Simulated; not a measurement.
# Band structure of TiO₂ by PBEsol and r²SCAN

Anatase (TiO₂) (space group I4₁/amd, No. 141), with a = 3.770 Å and c = 9.555 Å. The same cell and path were run with PBEsol and r²SCAN. Each set has its zero at its own valence-band top.

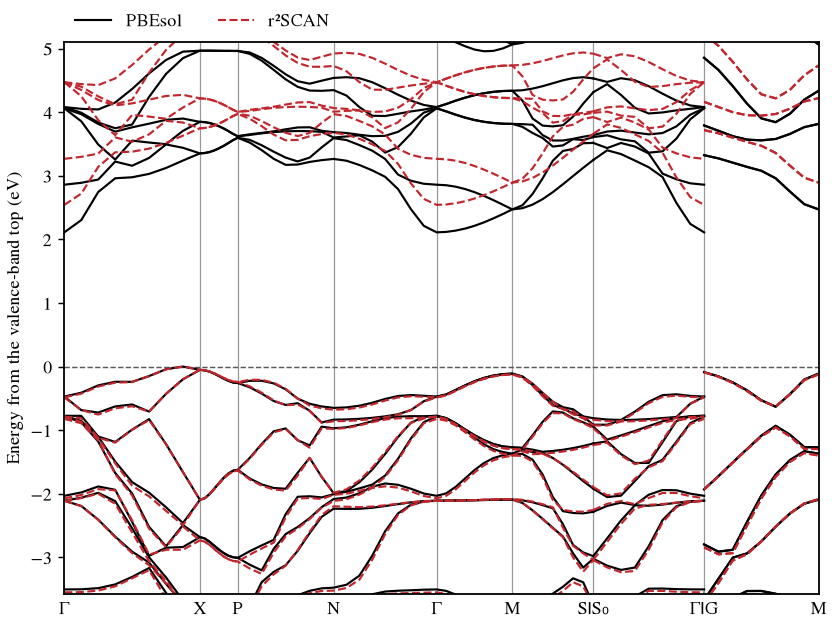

| functional | gap on the path (eV) | smallest vertical gap (eV) | valence top | conduction bottom |
| --- | --- | --- | --- | --- |
| PBEsol | 2.11 | 2.44 | between X and Γ (about 12 % of the way from X) | Γ |
| r²SCAN | 2.54 | 2.89 | between X and Γ (about 12 % of the way from X) | Γ |

r²SCAN gives the widest gap on this path, 2.54 eV, and PBEsol the narrowest, 2.11 eV: 0.43 eV apart. Both band edges stay at the same points.

Values given without a source come from calculations.

Run times and hardware (SCF, dense-mesh levels and bands, from a saved state, TiO2, 6 atoms, k-mesh 8×8×8, cutoff 600 eV, dense mesh 12×12×12), all on 4 threads of Arm Neoverse V2, shared host:

| level | wall time |
| --- | --- |
| PBEsol | 6.8 s |
| r2SCAN | 10 s |

Each time is that of one step. Some steps read the files of earlier runs, which need not all be listed here.
